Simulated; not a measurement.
# ZrBr: single-point calculation

System: ZrBr (slab, 8 atoms in the cell).
Method: DFT PBE+D3(BJ), scalar-relativistic, plane waves, PAW, no spin polarisation.

The structure derives from an entry of the Crystallography Open Database. Figures and captions count atoms from 1; the log counts them from 0 in places.

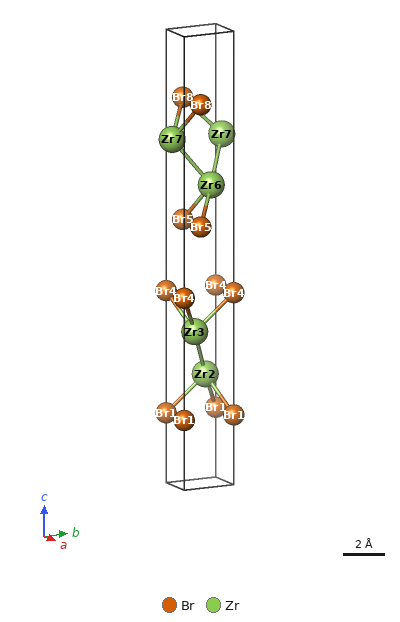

The input geometry (ball-and-stick view of the cell of the calculation, with the vacuum cut short, seen slightly off an axis; atoms are numbered from 1 in the order of the input). Near neighbours in the crystal (not all of them lie inside the picture): Br has 3 Zr at 2.77 Å; Zr has 3 Br at 2.77 Å and 3 Zr at 3.09 Å.

## Results in brief

```json
{"quantity": "outcome", "value": "converged"}
{"quantity": "electrons treated", "value": "76"}
{"quantity": "free energy", "value": "−27878.9187 eV"}
{"quantity": "work function, top face", "value": "3.51 eV"}
{"quantity": "work function, bottom face", "value": "3.51 eV"}
{"quantity": "Fermi energy", "value": "5.324 eV"}
{"quantity": "gap on the k-point mesh", "value": "none (metallic)"}
{"quantity": "work function (upper face)", "value": "3.51 eV"}
{"quantity": "largest force (length of the vector)", "value": "0.038 eV/Å"}
{"quantity": "hardware", "value": "1 thread of Intel Xeon (Granite Rapids), 64 GiB of memory available, shared host"}
{"quantity": "wall time", "value": "44 s"}
{"quantity": "peak memory", "value": "0.95 GiB"}
```

## Input
```yaml
crystal:
  lattice:
    - [3.4903810428, 0.0, 0.0]
    - [-1.7451905214, 3.0227586519, 0.0]
    - [0.0, 0.0, 29.7569771297]
  atoms:
    - { symbol: Br, position: [0.0, 0.0, 0.1512250381] }
    - { symbol: Zr, position: [0.3333333333, 0.6666666667, 0.2149475782] }
    - { symbol: Zr, position: [0.6666666667, 0.3333333333, 0.2934538128] }
    - { symbol: Br, position: [0.0, 0.0, 0.3571763529] }
    - { symbol: Br, position: [0.0, 0.3333333333, 0.4741237157] }
    - { symbol: Zr, position: [-0.3333333333, -0.3333333333, 0.5378462558] }
    - { symbol: Zr, position: [-0.6666666667, 0.0, 0.6163524904] }
    - { symbol: Br, position: [0.0, 0.3333333333, 0.6800750305] }
basis:
  ecutwfc: 420
kpoints:
  mp_grid: { grid: [12, 12, 1] }
hamiltonian:
  xc: pbe
  dispersion: d3bj
scf:
  occupations: { method: gaussian, width: 0.1 }
output:
  forces: true
  eigenvalues: true
efield:
  axis: 3
  dipole_correction: true
  ramp_width: 0.04
```

Run as:
```bash
dft run input.yaml --threads 1 --pin off --max-ram 3072MiB --backend cpu --events-out ev --progress --plain --runs-dir out
```

## Log
```
Engine: dft, x86_64-unknown-linux-gnu
Pseudopotentials: kind: paw
Pseudopotential: Br, paw, valence charge 7, recommended cutoff 420 eV (normal), Br.paw
Pseudopotential: Zr, paw, valence charge 12, recommended cutoff 420 eV (normal), Zr.paw
Functional definition: PBE
  parameter kappa = 0.804
  parameter beta = 0.06672455060314922
  exchange = pbe_x(kappa = kappa, mu = beta*pi^2/3)
  correlation = pbe_c(beta = beta)
Crystal: 8 atoms, lattice volume = 313.953 Å³
Basis set: ecut = 420 eV, 6117 PW (Γ), exchange–correlation on 48×48×400 points (8 copies of the dense FFT grid, shifted against one another)
Bands: 46, of which v1, the nominal top of the filled ones, is band 38 counted from 1 (37 counted from 0)
Symmetry: 1 space group operations
k-points: 74 of 144 (time reversal used)
Non-local potential: Br, projectors of the file, l = 0: 2, l = 1: 2, l = 2: 2
Non-local potential: Zr, projectors of the file, l = 0: 3, l = 1: 2, l = 2: 2, l = 3: 2
PAW form: soft (Blöchl's): semilocal exchange-correlation on the pseudo side does not see the compensation charge
PAW one-centre angular grid: Br, 110 points (default); XC on 64 Gauss nodes
PAW one-centre angular grid: Zr, 590 points (default); XC on 64 Gauss nodes
Initial density: superposition of atomic densities (neutral atoms: chi_scale 0, normalization atom), corrected by the library's trained network
Initial wavefunctions: pseudopotential atomic-orbital guess
Functional: x = pbe(κ = 0.804, μ = 0.2195149727645171), c = pbe(β = 0.06672455060314922)
SCF iter   1: F=—  HF=-27878.906011 eV  |F-HF|=—  |Δ(HF+E_count)|=         —  Δρ=2.73e-3  dr2=2.49e-2  ethr=1.77e-3  p=-0.000 e·Å  D=-1.80e-7 V/Å  ΔV_dip=0.00 eV  dr2_dipole=2.26e-7  V_vac-E_F(+/−)=2.99/2.99 eV  ⟨swp⟩=7.3  Hψ=15024  notcnv=0
efield: sawtooth ramp at fractional position 0.8957 (placed from the atoms, in the widest stretch of the axis that holds none; the zero of the levels goes with the place), width 0.0400; the density the first Hamiltonian is built on has a dipole p = -0.000 e·Å; the dipole correction subtracts the counter field D = -1.80e-7 V/Å, which shifts the + side's vacuum level by +0.00 eV against the − side's; the planar-averaged density in the ramp window peaks in size at 3.8e-5 e/Å³
preconditioner: auto → LDOS  [insulator: Δε(μ)=0.128 eV  Ē_g=7.530 eV  σ=0.100 eV  W_gap=0.61  n_scr=50 (ndim 8)  ℏωp=13.9 eV  f_vac=0.369  D(μ)=1.42/eV (n_scr^D=8)  ε∞_Penn≈4.4  β→1.0]
SCF iter   2: F=—  HF=-27878.936788 eV  |F-HF|=—  |Δ(HF+E_count)|=   3.08e-2  Δρ=1.98e-3  dr2=9.74e-2  ethr=3.28e-5  p=0.000 e·Å  D=3.25e-5 V/Å  ΔV_dip=-0.00 eV  dr2_dipole=3.90e-7  V_vac-E_F(+/−)=3.89/3.90 eV  ⟨swp⟩=3.2  Hψ=8143  notcnv=0  defer=94
SCF iter   3: F=—  HF=-27878.921838 eV  |F-HF|=—  |Δ(HF+E_count)|=   1.50e-2  Δρ=9.32e-4  dr2=2.02e-2  ethr=3.28e-5  p=0.000 e·Å  D=5.93e-6 V/Å  ΔV_dip=-0.00 eV  dr2_dipole=1.80e-8  V_vac-E_F(+/−)=3.38/3.38 eV  ⟨swp⟩=2.2  Hψ=5269  notcnv=0  defer=93
SCF iter   4: F=—  HF=-27878.918925 eV  |F-HF|=—  |Δ(HF+E_count)|=   2.91e-3  Δρ=2.71e-4  dr2=1.37e-3  ethr=2.66e-5  p=-0.000 e·Å  D=-5.19e-6 V/Å  ΔV_dip=0.00 eV  dr2_dipole=2.84e-10  V_vac-E_F(+/−)=3.47/3.47 eV  ⟨swp⟩=2.0  Hψ=4475  notcnv=0  defer=16
SCF iter   5: F=—  HF=-27878.918729 eV  |F-HF|=—  |Δ(HF+E_count)|=   1.96e-4  Δρ=4.87e-5  dr2=2.33e-5  ethr=1.80e-6  p=0.000 e·Å  D=4.51e-6 V/Å  ΔV_dip=-0.00 eV  dr2_dipole=4.16e-9  V_vac-E_F(+/−)=3.50/3.50 eV  ⟨swp⟩=2.1  Hψ=4584  notcnv=0  defer=16
SCF iter   6: F=—  HF=-27878.918661 eV  |F-HF|=—  |Δ(HF+E_count)|=   6.80e-5  Δρ=2.16e-5  dr2=6.42e-6  ethr=3.07e-8  p=-0.000 e·Å  D=-3.30e-6 V/Å  ΔV_dip=0.00 eV  dr2_dipole=7.20e-11  V_vac-E_F(+/−)=3.51/3.51 eV  ⟨swp⟩=2.1  Hψ=4900  notcnv=0  defer=16
SCF iter   7: F=—  HF=-27878.918660 eV  |F-HF|=—  |Δ(HF+E_count)|=   7.15e-7  Δρ=8.58e-6  dr2=9.33e-7  ethr=8.45e-9  p=0.000 e·Å  D=1.26e-6 V/Å  ΔV_dip=-0.00 eV  dr2_dipole=2.27e-10  V_vac-E_F(+/−)=3.51/3.51 eV  ⟨swp⟩=2.0  Hψ=4595  notcnv=0  defer=16
SCF iter   8: F=-27878.918660 eV  HF=-27878.918660 eV  |F-HF|=7.75e-8  |Δ(HF+E_count)|=   7.95e-8  Δρ=3.28e-6  dr2=2.78e-8  ethr=1.32e-10  p=0.000 e·Å  D=1.46e-7 V/Å  ΔV_dip=-0.00 eV  dr2_dipole=1.11e-11  V_vac-E_F(+/−)=3.51/3.51 eV  ⟨swp⟩=11.1  Hψ=17991  notcnv=0
SCF 1 converged in 8 iterations: F = -27878.918660 eV  dr2 = 2.78e-8
  greatest PAW one-centre occupation: 0.996 electrons in one spin orbital (limit 2), on the Zr atom at site 5 (counted from 0), in its partial waves of l = 0
SCF converged after 8 iterations
Free energy (F): -27878.918660 eV
Harris-Foulkes:  -27878.918660 eV  (|F-HF|=7.75e-8)
Internal energy: -27878.911488 eV  (E = F + TS)
E sigma→0 (E₀):  -27878.915074 eV
Entropy (-TS):   -0.007172 eV (-0.897 meV/atom)
Fermi energy:    5.324488 eV
Dipole field:    D = -0.000003 V/Å  (p = -0.000006 e·Å, saw-weighted, corrected)
Work function:   Φ+ = 3.5056 eV   Φ− = 3.5055 eV
Levels:          The Fermi level and band energies are counted from a zero that moves with the ramp; work functions are not
--- Per-component energies (eV) ---
  E_band       = -936.000563
  E_kinetic    = 1865.257771
  E_local      = -41942.129155  (includes V_loc(G=0)·N_el)
  E_nonlocal   = 600.791483
  E_hartree    = 20043.368373
  E_xc         = -1705.375379
  E_vxc        = -1179.124907  (∫ρ·V_xc dr)
  E_paw        = -20802.514908  (= ΣΔE_a)
  E_vpaw       = -367.538275  (= ΣTr[D̂ρ^β])
  E_aug_tail   = 0.000094  (compensation charges beyond the density's cutoff)
  E_efield     = 0.000000  (sawtooth field / dipole correction)
  E_vefield    = 0.000000  (∫n·V_field dr)
  E_ewald      = 14064.484003
  E_disp       = -2.793770  (pairwise vdW)
  E_smearing   = -0.007172  (= −TS)
  E_closure    = 0.000000  (closes the sum)
  Σ components = -27878.918660   (vs F -27878.918660, Δ=0.00e0)
--- Forces (eV/Å), atoms counted from 1 ---
  atom   1  Br    -0.00002443     0.00020740     0.00151284
  atom   2  Zr     0.00026948    -0.00050383     0.01156174
  atom   3  Zr     0.00033578    -0.00109290     0.02802434
  atom   4  Br     0.01627749    -0.02781117    -0.01934310
  atom   5  Br    -0.01594655     0.02800247     0.01934316
  atom   6  Zr    -0.00077851     0.00083706    -0.02802386
  atom   7  Zr    -0.00030129     0.00048489    -0.01155984
  atom   8  Br     0.00016739    -0.00012471    -0.00151328
  max |Σ_I F_I| component: 1.99e-6 eV/Å
--- Band table (eV; the first three rows and the last of 74) ---
  k-point 0: bands = ["-44.3105", "-44.3105", "-44.2081", "-44.2081", "-22.6648", "-22.6647", "-22.1497", "-22.1497", "-22.1496", "-22.1496", "-22.1491", "-22.1491", "-22.0244", "-22.0244", "-22.0242", "-22.0242", "-12.1058", "-12.0226", "-12.0167", "-11.9652", "-1.4654", "-1.1027", "-0.9245", "-0.5332", "1.7181", "1.7190", "1.7416", "1.7419", "1.8293", "1.8298", "1.8487", "1.8491", "2.6783", "2.9653", "3.3260", "3.5497", "5.4491", "5.4492", "5.4527", "5.4528", "5.9457", "5.9674", "6.0325", "6.0330", "6.0467", "6.0477"]
  k-point 1: bands = ["-44.3068", "-44.3068", "-44.2075", "-44.2075", "-22.6551", "-22.6550", "-22.2200", "-22.2199", "-22.1580", "-22.1578", "-22.1049", "-22.1048", "-22.0465", "-22.0463", "-22.0269", "-22.0268", "-12.0641", "-11.9819", "-11.9774", "-11.9274", "-1.3769", "-1.0108", "-0.8593", "-0.4713", "1.4072", "1.4254", "1.4517", "1.4622", "1.6711", "1.6846", "1.7814", "1.7929", "2.8222", "3.0493", "3.3806", "3.5568", "5.2345", "5.2378", "5.4732", "5.4752", "5.9654", "6.0123", "6.0422", "6.0938", "6.1334", "6.1415"]
  k-point 2: bands = ["-44.2963", "-44.2963", "-44.2060", "-44.2060", "-22.6294", "-22.6294", "-22.3103", "-22.3102", "-22.1800", "-22.1799", "-22.1142", "-22.1142", "-22.0762", "-22.0760", "-22.0344", "-22.0342", "-11.9477", "-11.8687", "-11.8669", "-11.8213", "-1.1434", "-0.7694", "-0.6841", "-0.3147", "0.5909", "0.6324", "0.7292", "0.7685", "1.5262", "1.5445", "1.6315", "1.6465", "2.9943", "3.1351", "3.4911", "3.5739", "4.8145", "4.8223", "5.5978", "5.5992", "5.8423", "5.9538", "6.1552", "6.2691", "6.3973", "6.4075"]
  k-point 73: bands = ["-44.2435", "-44.2435", "-44.2097", "-44.2097", "-22.5858", "-22.5857", "-22.5837", "-22.5834", "-22.2637", "-22.2636", "-22.2091", "-22.2088", "-22.1597", "-22.1596", "-22.0706", "-22.0704", "-11.4118", "-11.3621", "-11.3612", "-11.3432", "-1.6592", "-1.5820", "-1.5799", "-1.5703", "-0.2495", "-0.0304", "-0.0251", "0.1649", "0.9612", "0.9887", "1.0609", "1.0831", "2.9970", "3.0277", "4.0188", "4.0480", "4.0703", "4.0889", "5.3635", "5.3688", "6.1063", "6.1203", "8.2003", "8.3689", "8.4421", "8.4616"]
```

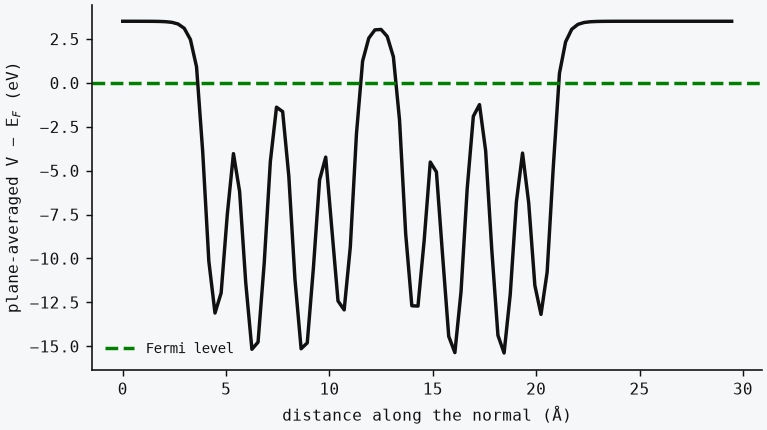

Plane average of the electrostatic potential energy of an electron across the cell, from the Fermi level. The vacuum level lies 3.51 eV above the Fermi level.
